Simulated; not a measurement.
# Relaxation around Ga on the Mg site in MgO

Ga on the Mg site in MgO, a crystal with space group Fm3̄m: charge state +1, in a supercell of 54 atoms. The atoms were relaxed with r²SCAN.

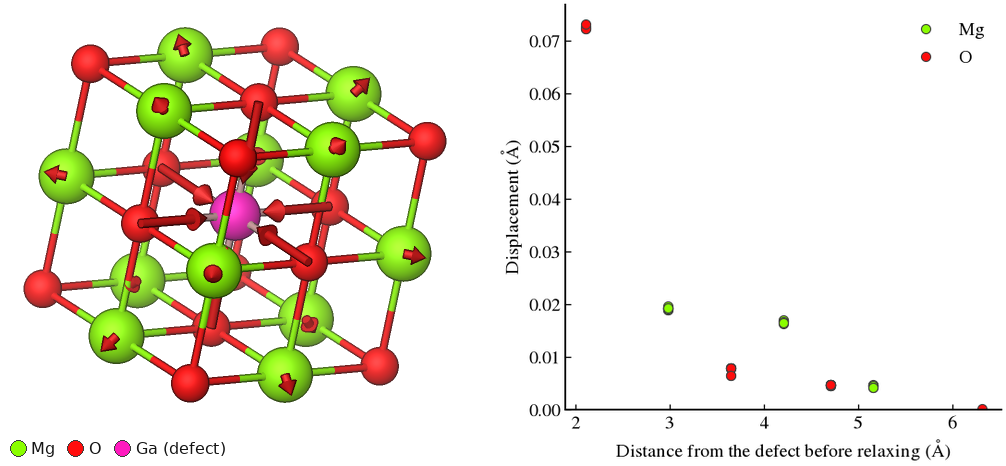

Left: the surroundings of the defect before relaxing, with arrows 21 times as long as the displacements. Right: how far each other atom moves.

The nearest neighbours of the Ga atom are six O. Their distance from it shrinks from 2.10 to 2.03 Å on average. The largest displacement of another atom is 0.07 Å; beyond 4.5 Å, half the shortest distance between a defect and its periodic image, no atom moves by more than 0.01 Å.

Run time: 100 s on 4 threads of Arm Neoverse N1, shared host (relaxation of atoms, r2SCAN, Mg26GaO27, 54 atoms, charge +1, k-mesh 1×1×1, cutoff 500 eV).
